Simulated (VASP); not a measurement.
## ZnS (Wurtzite-2H): energy above the lowest point against volume scale, fitted and tested on a withheld row

The database entry behind the starting cell differs from later determinations by our own check (about 0.4 % short), so it need not match the best structure at ambient conditions.

System: ZnS (Wurtzite-2H), 2 Zn and 2 S in the cell, space group P6_3mc. From the study “ZnS (Wurtzite-2H): structure and properties in VASP”.

Method: SCAN; plane waves and PAW (Zn, S) (VASP 6.6.1). Settings shared by all rows: PAW datasets (Zn, S), PAW release PBE 64, 8×8×5 k-mesh, ENCUT 400 eV, ISMEAR 0, SIGMA 0.05 eV. Semilocal functionals usually underestimate gaps. No search among competing phases was made, and a listed structure need not be the one stable at ambient conditions. All values are for a static lattice at zero temperature.

The table, with one value held back:

```csv
volume scale,energy above the lowest point (meV/atom)
0.94,21.13
0.96,9.21
0.98,2.71
1,0.00
1.02,1.22
1.04,?
1.06,15.35
```

What energy above the lowest point should the row at volume scale = 1.04 hold? Fit a suitable law to the other rows.

**Law.** Energy against volume follows the Birch–Murnaghan form, which is a polynomial in the Eulerian strain: third order, a cubic in t = (V/1)^(−2/3) − 1. In symbols, E = c0 + c1 t + c2 t² + c3 t³, with energy above the lowest point in meV/atom.

**Fit.** Least squares on 6 rows gives c0 = -0.08723, c1 = 39.675, c2 = 11334.4 and c3 = -8473.83.

```csv
volume scale,t,computed,fit,computed − fit
0.94,0.042113,21.13,21.052,0.078
0.96,0.027588,9.21,9.456,-0.246
0.98,0.01356,2.71,2.514,0.196
1,0,0.00,-0.087,0.087
1.02,-0.013115,1.22,1.361,-0.141
1.06,-0.038101,15.35,15.324,0.026
```

The slope vanishes at t = -0.001747, so the minimum lies at V = 1 × (1 + t)^(−3/2) = 1.003.

Shape and fractional positions are held, so this modulus can lie above that of a cell free to relax.

**Prediction.** At volume scale = 1.04, t = -0.025808, so the law predicts 6.584 meV/atom. The computed value is 6.61 meV/atom, 0.026 above the prediction. The row lies between fitted rows, so this is an interpolation. The miss is smaller than the rms residual of the fit, 0.149.

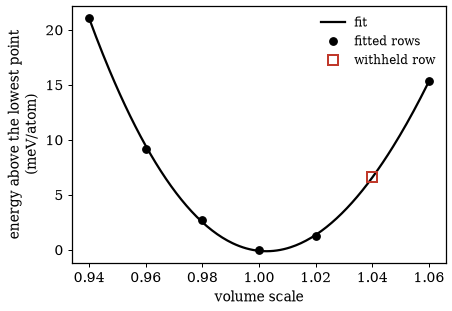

The rows, the fitted law and the withheld row.

Measured cost of this study's runs, whether or not they are used above (VASP, SCF, SCAN, ZnS, 4 atoms, k-mesh 8×8×5, cutoff 400 eV): 7 runs, 22 to 37 s each, on 4 MPI ranks of Intel Xeon Platinum 8488C (Sapphire Rapids), shared host.

[Lines on the potential files, build, host, timing and source positions are cut from VASP's logs without a mark.]

[Logs are printed without paths, hosts, clocks, repeated set-up lines and the standing remarks that a program may print on its own settings, such as how far it seeks lower states.]

[Hosts, paths, dates, database ids (printed as entryN), source tags and the programs' standing remarks are cut or masked in the printed files.]

[A measured line is paired with the nearest computed mode of its activity, which favours agreement.]

[In band tables of VASP the shares of atoms and orbitals are scaled to a sum of 1 inside the atoms' spheres.]
